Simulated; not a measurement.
**Ge₂H₆O: one molecule under many settings**

Aim: run Ge₂H₆O under a spread of inputs, and see what each costs and gives.

The runs use an electronic-structure code, Gaussian basis; the settings change from run to run.

## Step 1: The geometry

The geometry comes from an earlier relaxation with PBE0-D4 in a triple-zeta def2 set; it is a stationary point, not always the lowest conformer.

SMILES `[GeH3][O][GeH3]`, 9 atoms, charge 0, spin multiplicity 1.

Atoms are counted from 1 here; the program's logs count them from 0.

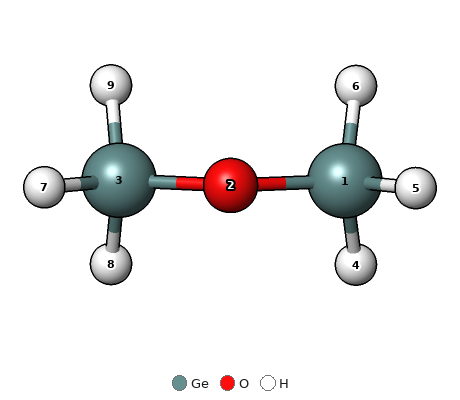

The structure; germanium teal, oxygen red, hydrogen white; atoms are numbered from 1 in the order of the file.

## Step 2: r2SCAN0/x2c-TZVPPall

Set apart from the defaults: charge +1, multiplicity 2, D4 dispersion.

Input file in.yaml:

```yaml
crystal:
  periodic: [false, false, false]
  atoms:
    - {symbol: Ge, position_ang: [-0.704869, 1.073555, -0.927534]}
    - {symbol: O, position_ang: [0.733799, 0.211545, -0.351605]}
    - {symbol: Ge, position_ang: [0.808079, -1.058846, 0.883354]}
    - {symbol: H, position_ang: [-1.697581, 0.059650, -1.529318]}
    - {symbol: H, position_ang: [-0.201551, 2.057739, -1.990099]}
    - {symbol: H, position_ang: [-1.360810, 1.813625, 0.254694]}
    - {symbol: H, position_ang: [2.286848, -1.450363, 0.987979]}
    - {symbol: H, position_ang: [-0.056810, -2.253552, 0.435836]}
    - {symbol: H, position_ang: [0.281296, -0.499756, 2.219593]}
basis:
  gaussian: {orbitals: x2c-TZVPPall}
total_charge: 1
magnetization: {spin_polarized: true, initial_magnetization: 1}
hamiltonian: {xc: {name: r2SCAN0}, dispersion: d4}
output: {forces: true}
```

Command:

```sh
$ dft run in.yaml --threads 4 --pin off --events-out ev --progress --plain --max-ram 10444MiB
```

The log of the run:

```text
Functional definition: r2SCAN0
  name "r2SCAN0"
  cite "Bursch, Neugebauer, Ehlert & Grimme, J. Chem. Phys. 156, 134105 (2022) doi:10.1063/5.0086040"
  cite "Furness, Kaplan, Ning, Perdew & Sun, J. Phys. Chem. Lett. 11, 8208 (2020) doi:10.1021/acs.jpclett.0c02405"
  cite "Furness, Kaplan, Ning, Perdew & Sun, J. Phys. Chem. Lett. 11, 9248 (2020) doi:10.1021/acs.jpclett.0c03077"
  parent r2scan
  parameter a = 0.25
  parameter k0 = 0.174
  parameter k1 = 0.065
  parameter a1 = 4.9479
  exchange = (1 - a)*r2scan_x(k0 = k0, k1 = k1, a1 = a1) + a*exact_x
  correlation = r2scan_c
1349 factors; their error is unknown
mean field evaluation 1: about -116341.5287 eV, gradient 6.2e1 eV
mean field evaluation 2: about -116261.9053 eV, gradient 1.3e2 eV
mean field evaluation 4: about -116355.4055 eV, gradient 1.1e1 eV
mean field evaluation 8: about -116356.0514 eV, gradient 1.1e-1 eV
mean field evaluation 16: about -116356.3423 eV, gradient 2.5e-3 eV
mean field evaluation 32: about -116356.3154 eV, gradient 2.1e0 eV
mean field -116356.34228894 eV, -4276.0167099569 hartree, gradient 2.8e-5 eV, S^2 0.764753; 2 other end points of the search recorded, 0 dependent functions left out
the calculation of the forces begins
reference -116356.34230204 eV, -4276.0167104384 hartree; 39, 38 occupied and 172, 173 virtual orbitals, 1349 factors
Total energy: -116356.38085284 eV, -4276.0181271542 hartree
Relativity: scalar
Atom 0 at    -0.704869     1.073555    -0.927534 Å, force    -1.480404     1.857896    -1.547571 eV/Å
Atom 1 at     0.733799     0.211545    -0.351605 Å, force     0.270391     0.080913    -0.129744 eV/Å
Atom 2 at     0.808079    -1.058846     0.883354 Å, force     1.212520    -1.939103     1.675271 eV/Å
Atom 3 at    -1.697581     0.059650    -1.529318 Å, force     0.340241    -0.150134     0.343736 eV/Å
Atom 4 at    -0.201551     2.057739    -1.990099 Å, force     0.036627    -0.387935     0.374441 eV/Å
Atom 5 at    -1.360810     1.813625     0.254694 Å, force     0.291128    -0.405790     0.083870 eV/Å
Atom 6 at     2.286848    -1.450363     0.987979 Å, force    -0.430144     0.270591    -0.184144 eV/Å
Atom 7 at    -0.056810    -2.253552     0.435836 Å, force    -0.095610     0.464397    -0.178120 eV/Å
Atom 8 at     0.281296    -0.499756     2.219593 Å, force    -0.144749     0.209164    -0.437738 eV/Å
Dipole moment:    -0.215563    -0.064471     0.104253 e Å
```

Wall time 30 s (4 threads of Arm Neoverse V1, shared host); peak memory 1.3 GiB.

Largest force 2.835 eV/Å, ⟨S²⟩ 0.765.

## Step 3: B97M-V/aug-cc-pVTZ

Changes to in.yaml since step 2:

```diff
@@ -13,6 +13,4 @@
 basis:
-  gaussian: {orbitals: x2c-TZVPPall}
-total_charge: 1
-magnetization: {spin_polarized: true, initial_magnetization: 1}
-hamiltonian: {xc: {name: r2SCAN0}, dispersion: d4}
+  gaussian: {orbitals: aug-cc-pVTZ}
+hamiltonian: {xc: {name: B97M-V}}
 output: {forces: true}
```

The command is unchanged.

The log of the run:

```text
Functional definition: B97M-V
  name "B97M-V"
  cite "Mardirossian & Head-Gordon, J. Chem. Phys. 142, 074111 (2015) doi:10.1063/1.4907719"
  cite "Becke, J. Chem. Phys. 107, 8554 (1997) doi:10.1063/1.475007"
  cite "Vydrov & Van Voorhis, J. Chem. Phys. 133, 244103 (2010) doi:10.1063/1.3521275"
  # Of w^i u^j: cxij and so on, Table III.
  parameter cx00 = 1.000
  parameter cx01 = 1.308
  parameter cx02 = 1.901
  parameter cx10 = 0.416
  parameter cx11 = 3.070
  parameter css00 = 1.000
  parameter css02 = -1.855
  parameter css10 = -5.668
  parameter css32 = -20.497
  parameter css42 = -20.364
  parameter cos00 = 1.000
  parameter cos01 = 1.573
  parameter cos03 = -6.298
  parameter cos10 = 2.535
  parameter cos32 = -6.427
  parameter b = 6.0
  parameter c = 0.01
  gx(w, u) = cx00 + cx01*u + cx02*u^2 + (cx10 + cx11*u)*w
  gss(w, u) = css00 + css02*u^2 + css10*w + (css32*w^3 + css42*w^4)*u^2
  gos(w, u) = cos00 + cos01*u + cos03*u^3 + cos10*w + cos32*w^3*u^2
  exchange = spin_sum(e_x_unif_s*gx(b97_w, b97_u_x))
  correlation = spin_sum(e_c_pw_mod_same_spin*gss(b97_w, b97_u_same))
      + integral(e_c_pw_mod_opposite_spin*gos(b97_w_opposite, b97_u_opposite)) + vv10(b, c)
1473 factors; their error is unknown
mean field evaluation 1: about -115156.5304 eV, gradient 6.4e1 eV
mean field evaluation 2: about -115103.9854 eV, gradient 1.6e2 eV
mean field evaluation 4: about -115163.2776 eV, gradient 8.4e0 eV
mean field evaluation 8: about -115163.3908 eV, gradient 3.4e-1 eV
mean field evaluation 16: about -115163.3656 eV, gradient 6.9e-5 eV
mean field -115163.36564540 eV, -4232.1756269357 hartree, gradient 7.0e-5 eV, S^2 0.000000; 0 other end points of the search recorded, 0 dependent functions left out
the calculation of the forces begins
reference -115163.36574265 eV, -4232.1756305096 hartree; 39, 39 occupied and 263, 263 virtual orbitals, 1473 factors
Total energy: -115163.36574265 eV, -4232.1756305096 hartree
Atom 0 at    -0.704869     1.073555    -0.927534 Å, force     0.080628    -0.023602     0.008158 eV/Å
Atom 1 at     0.733799     0.211545    -0.351605 Å, force    -0.107687    -0.032532     0.052223 eV/Å
Atom 2 at     0.808079    -1.058846     0.883354 Å, force     0.024181     0.055085    -0.058755 eV/Å
Atom 3 at    -1.697581     0.059650    -1.529318 Å, force     0.037691     0.042705     0.028378 eV/Å
Atom 4 at    -0.201551     2.057739    -1.990099 Å, force    -0.024790    -0.057766     0.061368 eV/Å
Atom 5 at    -1.360810     1.813625     0.254694 Å, force     0.023007    -0.033406    -0.048972 eV/Å
Atom 6 at     2.286848    -1.450363     0.987979 Å, force    -0.083643     0.025458    -0.009126 eV/Å
Atom 7 at    -0.056810    -2.253552     0.435836 Å, force     0.032591     0.049907     0.021881 eV/Å
Atom 8 at     0.281296    -0.499756     2.219593 Å, force     0.018024    -0.025848    -0.055155 eV/Å
Dipole moment:    -0.137521    -0.041159     0.066402 e Å
```

It took 21 s on 4 threads of Arm Neoverse V1, shared host; peak memory 0.62 GiB.

Largest force 0.124 eV/Å, dipole 0.76 D.

## Step 4: r2SCAN50/def2-SVPD

Changes to in.yaml since step 3:

```diff
@@ -13,4 +13,3 @@
 basis:
-  gaussian: {orbitals: aug-cc-pVTZ}
-hamiltonian: {xc: {name: B97M-V}}
-output: {forces: true}
+  gaussian: {orbitals: def2-SVPD}
+hamiltonian: {xc: {name: r2SCAN50}}
```

Same command.

The log of the run:

```text
Functional definition: r2SCAN50
  name "r2SCAN50"
  cite "Bursch, Neugebauer, Ehlert & Grimme, J. Chem. Phys. 156, 134105 (2022) doi:10.1063/5.0086040"
  cite "Furness, Kaplan, Ning, Perdew & Sun, J. Phys. Chem. Lett. 11, 8208 (2020) doi:10.1021/acs.jpclett.0c02405"
  cite "Furness, Kaplan, Ning, Perdew & Sun, J. Phys. Chem. Lett. 11, 9248 (2020) doi:10.1021/acs.jpclett.0c03077"
  parent r2scan
  parameter a = 0.5
  parameter k0 = 0.174
  parameter k1 = 0.065
  parameter a1 = 4.9479
  exchange = (1 - a)*r2scan_x(k0 = k0, k1 = k1, a1 = a1) + a*exact_x
  correlation = r2scan_c
1562 factors; their error is unknown
mean field evaluation 1: about -115157.6929 eV, gradient 4.6e1 eV
mean field evaluation 2: about -115152.8456 eV, gradient 6.8e1 eV
mean field evaluation 4: about -115161.3517 eV, gradient 1.7e0 eV
mean field evaluation 8: about -115161.3576 eV, gradient 2.3e-2 eV
mean field evaluation 16: about -115162.1220 eV, gradient 5.4e-5 eV
mean field -115162.12200182 eV, -4232.1299238769 hartree, gradient 5.4e-5 eV, S^2 0.000000; 0 other end points of the search recorded, 0 dependent functions left out
reference -115162.12200951 eV, -4232.1299241594 hartree; 39, 39 occupied and 108, 108 virtual orbitals, 1562 factors
Total energy: -115162.12200951 eV, -4232.1299241594 hartree
```

It took 3.8 s on 4 threads of Arm Neoverse V1, shared host; peak memory 0.38 GiB.

## Step 5: BLYP/ANO-RCC-VTZP

This run has coordinates scaled by 1.12, the search for lower states set to off.

Input file in.yaml:

```yaml
crystal:
  periodic: [false, false, false]
  atoms:
    - {symbol: Ge, position_ang: [-0.789453, 1.202382, -1.038839]}
    - {symbol: O, position_ang: [0.821855, 0.236930, -0.393798]}
    - {symbol: Ge, position_ang: [0.905048, -1.185907, 0.989357]}
    - {symbol: H, position_ang: [-1.901290, 0.066808, -1.712836]}
    - {symbol: H, position_ang: [-0.225738, 2.304668, -2.228911]}
    - {symbol: H, position_ang: [-1.524107, 2.031260, 0.285257]}
    - {symbol: H, position_ang: [2.561270, -1.624407, 1.106536]}
    - {symbol: H, position_ang: [-0.063628, -2.523978, 0.488136]}
    - {symbol: H, position_ang: [0.315052, -0.559726, 2.485945]}
basis:
  gaussian: {orbitals: ANO-RCC-VTZP}
hamiltonian: {xc: {name: BLYP}}
scf: {lower_state_search: off}
output: {forces: true}
```

Same command.

The log of the run:

```text
Functional definition: BLYP
  name "BLYP"
  cite "Becke, Phys. Rev. A 38, 3098 (1988) doi:10.1103/PhysRevA.38.3098"
  cite "Lee, Yang & Parr, Phys. Rev. B 37, 785 (1988) doi:10.1103/PhysRevB.37.785"
  parameter beta = 0.0042
  parameter a = 0.04918
  parameter b = 0.132
  parameter c = 0.2533
  parameter d = 0.349
  exchange = b88_x(beta = beta)
  correlation = lyp_c(a = a, b = b, c = c, d = d)
these checks for a lower state are left out or cut short: stability, starts, cluster_reference, orbital_swaps, neighbouring_geometries, increment
1468 factors; their error is unknown
mean field evaluation 1: about -116365.1892 eV, gradient 7.7e1 eV
mean field evaluation 2: about -116217.3512 eV, gradient 1.9e2 eV
mean field evaluation 4: about -116373.5525 eV, gradient 2.7e1 eV
mean field evaluation 8: about -116374.6661 eV, gradient 1.3e0 eV
mean field evaluation 16: about -116374.6326 eV, gradient 6.3e-4 eV
mean field -116374.63256310 eV, -4276.6888651348 hartree, gradient 4.1e-6 eV, S^2 0.000000; 0 other end points of the search recorded, 0 dependent functions left out
the calculation of the forces begins
reference -116374.63306755 eV, -4276.6888836730 hartree; 39, 39 occupied and 161, 161 virtual orbitals, 1468 factors
Total energy: -116374.63306755 eV, -4276.6888836730 hartree
Relativity: scalar
Atom 0 at    -0.789453     1.202382    -1.038839 Å, force     0.348243    -0.433485     0.360680 eV/Å
Atom 1 at     0.821855     0.236930    -0.393798 Å, force    -1.415096    -0.423716     0.683609 eV/Å
Atom 2 at     0.905048    -1.185907     0.989357 Å, force    -0.281855     0.453351    -0.392605 eV/Å
Atom 3 at    -1.901290     0.066808    -1.712836 Å, force     1.210765     1.222238     0.715670 eV/Å
Atom 4 at    -0.225738     2.304668    -2.228911 Å, force    -0.530455    -1.280256     1.358682 eV/Å
Atom 5 at    -1.524107     2.031260     0.285257 Å, force     0.806092    -0.885182    -1.427795 eV/Å
Atom 6 at     2.561270    -1.624407     1.106536 Å, force    -1.842833     0.570707    -0.211742 eV/Å
Atom 7 at    -0.063628    -2.523978     0.488136 Å, force     1.055653     1.441637     0.528246 eV/Å
Atom 8 at     0.315052    -0.559726     2.485945 Å, force     0.649486    -0.665294    -1.614745 eV/Å
Dipole moment:    -0.213877    -0.064005     0.103278 e Å
Checks for a lower state left out: stability, starts, cluster_reference, orbital_swaps, neighbouring_geometries, increment
```

Wall time 4.1 s (4 threads of Arm Neoverse V1, shared host); peak memory 0.37 GiB.

Largest force 1.941 eV/Å, dipole 1.18 D.

## Step 6: MP2/def2-TZVP

Options: coordinates scaled by 1.25.

Input file in.yaml:

```yaml
crystal:
  periodic: [false, false, false]
  atoms:
    - {symbol: Ge, position_ang: [-0.881086, 1.341944, -1.159418]}
    - {symbol: O, position_ang: [0.917249, 0.264431, -0.439506]}
    - {symbol: Ge, position_ang: [1.010098, -1.323557, 1.104193]}
    - {symbol: H, position_ang: [-2.121976, 0.074562, -1.911647]}
    - {symbol: H, position_ang: [-0.251939, 2.572174, -2.487624]}
    - {symbol: H, position_ang: [-1.701012, 2.267032, 0.318368]}
    - {symbol: H, position_ang: [2.858560, -1.812954, 1.234974]}
    - {symbol: H, position_ang: [-0.071013, -2.816940, 0.544795]}
    - {symbol: H, position_ang: [0.351620, -0.624694, 2.774492]}
basis:
  gaussian: {orbitals: def2-TZVP}
hamiltonian: {xc: {name: HF}}
correlation: {method: mp2}
output: {forces: true}
```

The command is unchanged.

The log of the run:

```text
Functional definition: HF
  name "HF"
  cite "Fock, Z. Phys. 61, 126 (1930) doi:10.1007/BF01340294"
  parent pbe
  exchange = exact_x
  correlation = 0
1166 factors; integrals over basis functions are off by at most 8.3e-4 eV
mean field evaluation 1: about -115066.6202 eV, gradient 4.9e1 eV
mean field evaluation 2: about -115066.7099 eV, gradient 4.9e1 eV
mean field evaluation 4: about -115072.3049 eV, gradient 4.1e0 eV
mean field evaluation 8: about -115072.4183 eV, gradient 5.8e-1 eV
mean field evaluation 16: about -115072.4199 eV, gradient 2.8e-6 eV
mean field -115072.41992558 eV, -4228.8334333774 hartree, gradient 2.8e-6 eV, S^2 0.000000; 0 other end points of the search recorded, 0 dependent functions left out; unrestricted orbitals would lower it
19 core orbitals not correlated: weight in the atoms' cores, before any rotation towards them, 1.000 or more for the frozen orbitals, at most 0.000 for the correlated occupied ones
reference -115072.41992558 eV, -4228.8334333774 hartree; 20, 20 occupied and 124, 124 virtual orbitals, 1166 factors
second order -21.12351784 eV of doubles, -0.00000000 eV of singles
the calculation of the forces begins
Total energy: -115093.54344342 eV, -4229.6097083401 hartree
Atom 0 at    -0.881086     1.341944    -1.159418 Å, force     0.472610    -0.736066     0.634737 eV/Å
Atom 1 at     0.917249     0.264431    -0.439506 Å, force    -2.241815    -0.671099     1.082885 eV/Å
Atom 2 at     1.010098    -1.323557     1.104193 Å, force    -0.555373     0.711236    -0.594522 eV/Å
Atom 3 at    -2.121976     0.074562    -1.911647 Å, force     2.086606     2.131752     1.234309 eV/Å
Atom 4 at    -0.251939     2.572174    -2.487624 Å, force    -0.956180    -2.165268     2.309114 eV/Å
Atom 5 at    -1.701012     2.267032     0.318368 Å, force     1.384362    -1.525534    -2.485568 eV/Å
Atom 6 at     2.858560    -1.812954     1.234974 Å, force    -3.155123     0.936016    -0.322155 eV/Å
Atom 7 at    -0.071013    -2.816940     0.544795 Å, force     1.834920     2.487812     0.930224 eV/Å
Atom 8 at     0.351620    -0.624694     2.774492 Å, force     1.129992    -1.168848    -2.789022 eV/Å
Dipole moment:    -0.229809    -0.068769     0.110967 e Å
```

Run time: 5.5 s. Hardware: 4 threads of Arm Neoverse V1, shared host; peak memory 0.5 GiB.

Largest force 3.307 eV/Å, dipole 1.27 D.

## Step 7: RPA/def2-TZVPP

This run has coordinates scaled by 1.12, the search for lower states set to full.

Input file in.yaml:

```yaml
crystal:
  periodic: [false, false, false]
  atoms:
    - {symbol: Ge, position_ang: [-0.789453, 1.202382, -1.038839]}
    - {symbol: O, position_ang: [0.821855, 0.236930, -0.393798]}
    - {symbol: Ge, position_ang: [0.905048, -1.185907, 0.989357]}
    - {symbol: H, position_ang: [-1.901290, 0.066808, -1.712836]}
    - {symbol: H, position_ang: [-0.225738, 2.304668, -2.228911]}
    - {symbol: H, position_ang: [-1.524107, 2.031260, 0.285257]}
    - {symbol: H, position_ang: [2.561270, -1.624407, 1.106536]}
    - {symbol: H, position_ang: [-0.063628, -2.523978, 0.488136]}
    - {symbol: H, position_ang: [0.315052, -0.559726, 2.485945]}
basis:
  gaussian: {orbitals: def2-TZVPP}
hamiltonian: {xc: {name: HF}}
correlation: {method: rpa}
scf: {lower_state_search: full}
```

Same command.

The log of the run:

```text
Functional definition: HF
  name "HF"
  cite "Fock, Z. Phys. 61, 126 (1930) doi:10.1007/BF01340294"
  parent pbe
  exchange = exact_x
  correlation = 0
1286 factors; integrals over basis functions are off by at most 9.6e-4 eV
mean field evaluation 1: about -115074.1470 eV, gradient 4.3e1 eV
mean field evaluation 2: about -115074.2756 eV, gradient 4.3e1 eV
mean field evaluation 4: about -115078.3106 eV, gradient 3.4e0 eV
mean field evaluation 8: about -115078.3721 eV, gradient 3.1e-1 eV
mean field -115078.37231772 eV, -4229.0521797538 hartree, gradient 2.2e-6 eV, S^2 0.000000; 0 other end points of the search recorded, 0 dependent functions left out
19 core orbitals not correlated: weight in the atoms' cores, before any rotation towards them, 1.000 or more for the frozen orbitals, at most 0.000 for the correlated occupied ones
reference -115078.37231772 eV, -4229.0521797538 hartree; 20, 20 occupied and 172, 172 virtual orbitals, 1286 factors
Total energy: -115102.51246106 eV, -4229.9393136588 hartree
```

It took 3.8 s on 4 threads of Arm Neoverse V1, shared host; peak memory 0.46 GiB.

## Step 8: wB97M-V/aug-cc-pVTZ

This run has charge +1, multiplicity 2.

Input file in.yaml:

```yaml
crystal:
  periodic: [false, false, false]
  atoms:
    - {symbol: Ge, position_ang: [-0.704869, 1.073555, -0.927534]}
    - {symbol: O, position_ang: [0.733799, 0.211545, -0.351605]}
    - {symbol: Ge, position_ang: [0.808079, -1.058846, 0.883354]}
    - {symbol: H, position_ang: [-1.697581, 0.059650, -1.529318]}
    - {symbol: H, position_ang: [-0.201551, 2.057739, -1.990099]}
    - {symbol: H, position_ang: [-1.360810, 1.813625, 0.254694]}
    - {symbol: H, position_ang: [2.286848, -1.450363, 0.987979]}
    - {symbol: H, position_ang: [-0.056810, -2.253552, 0.435836]}
    - {symbol: H, position_ang: [0.281296, -0.499756, 2.219593]}
basis:
  gaussian: {orbitals: aug-cc-pVTZ}
total_charge: 1
magnetization: {spin_polarized: true, initial_magnetization: 1}
hamiltonian: {xc: {name: wB97M-V}}
```

Same command.

The log of the run:

```text
Functional definition: wB97M-V
  name "wB97M-V"
  cite "Mardirossian & Head-Gordon, J. Chem. Phys. 144, 214110 (2016) doi:10.1063/1.4952647"
  cite "Becke, J. Chem. Phys. 107, 8554 (1997) doi:10.1063/1.475007"
  cite "Vydrov & Van Voorhis, J. Chem. Phys. 133, 244103 (2010) doi:10.1063/1.3521275"
  # Of w^i u^j: cxij and so on, Table III.
  parameter omega = 0.3/bohr
  parameter cx = 0.15
  parameter cx01 = 1.007
  parameter cx10 = 0.259
  parameter css00 = 0.443
  parameter css04 = -1.437
  parameter css10 = -4.535
  parameter css20 = -3.390
  parameter css43 = 4.278
  parameter cos00 = 1.000
  parameter cos10 = 1.358
  parameter cos20 = 2.924
  parameter cos21 = -8.812
  parameter cos60 = -1.390
  parameter cos61 = 9.142
  parameter b = 6.0
  parameter c = 0.01
  gx(w, u) = 1 - cx + cx01*u + cx10*w
  gss(w, u) = css00 + css04*u^4 + css10*w + css20*w^2 + css43*w^4*u^3
  gos(w, u) = cos00 + cos10*w + (cos20 + cos21*u)*w^2 + (cos60 + cos61*u)*w^6
  exchange = spin_sum(e_x_unif_sr(omega)*gx(b97_w, b97_u_x)) + cx*exact_x_sr(omega) + exact_x_lr(omega)
  correlation = spin_sum(e_c_pw_mod_same_spin*gss(b97_w, b97_u_same))
      + integral(e_c_pw_mod_opposite_spin*gos(b97_w_opposite, b97_u_opposite)) + vv10(b, c)
1547 factors; their error is unknown
517 factors; integrals over basis functions are off by at most 2.5e-5 eV
mean field evaluation 1: about -115152.2193 eV, gradient 6.2e1 eV
mean field evaluation 2: about -115116.5470 eV, gradient 1.1e2 eV
mean field evaluation 4: about -115164.9834 eV, gradient 2.6e0 eV
mean field evaluation 8: about -115165.0415 eV, gradient 2.8e-1 eV
mean field evaluation 16: about -115166.7125 eV, gradient 2.8e-1 eV
mean field evaluation 32: about -115165.7243 eV, gradient 1.0e1 eV
mean field -115166.99243679 eV, -4232.3089090607 hartree, gradient 1.4e-5 eV, S^2 0.758909; 4 other end points of the search recorded, 0 dependent functions left out
reference -115166.99249673 eV, -4232.3089112635 hartree; 39, 38 occupied and 263, 264 virtual orbitals, 1547 factors
Total energy: -115166.99249673 eV, -4232.3089112635 hartree
```

It took 2 min on 4 threads of Arm Neoverse V1, shared host; peak memory 2.7 GiB.

⟨S²⟩ 0.759.

[end of part 1 of 2]
